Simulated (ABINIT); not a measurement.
MgTe (F-43m): least direct gap against volume

The cell of MgTe (F-43m) is scaled evenly and the response computed anew at each volume, on one mesh.

Cell: a, b, c = 4.571, 4.571, 4.571 Å (primitive vectors), 2 atoms.

Method: ABINIT 10.8.3, PBE, independent particles, k-mesh 9×9×9, Lorentzian half width 0.04 eV.

Launch of the response step: `optic optic.abi`. The series took 17.1 min in all, its band step included, on 4 threads of AMD EPYC (Zen 3) (shared host).

| V/V₀ | V (Å³, primitive cell) | least direct gap (eV) |
| --- | --- | --- |
| 0.94 | 63.47 | 2.688 |
| 0.97 | 65.50 | 2.543 |
| 1.00 | 67.52 | 2.407 |
| 1.03 | 69.55 | ? |
| 1.06 | 71.57 | 2.155 |

For small changes the quantity should be close to linear in ln V.

Working, on the rows shown:

| x = ln(V/V₀) | y = least direct gap |
| --- | --- |
| -0.0618754 | 2.688 |
| -0.0304592 | 2.543 |
| 0 | 2.407 |
| 0.0582689 | 2.155 |

Means: x̄ = -0.0085164, ȳ = 2.4482. Σ(x − x̄)(y − ȳ) = -0.03481, Σ(x − x̄)² = 0.007861. Slope = -0.03481 / 0.007861 = -4.428; intercept = ȳ − slope · x̄ = 2.4105. The line misses the rows shown by at most 0.0035 eV.

Q: Predict the last column of the withheld row from the fit.

A: At x = 0.029559 the line gives y = 2.2797 eV. The run gave 2.278 eV, so the interpolation is off by 0.0017 eV, 0.3 % of the range in the table.

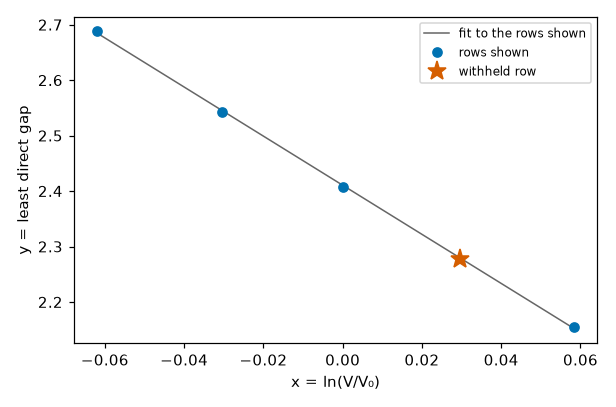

Between the rows on either side of x = 0 the slope is (2.278 − 2.543) / (0.029559 − (-0.030459)) = -4.415. That is a volume deformation potential of -4.4 eV: the least direct gap on this mesh widens by 44 meV for each per cent of compression. PBE gaps are as a rule too small. Spin-orbit coupling is left out.
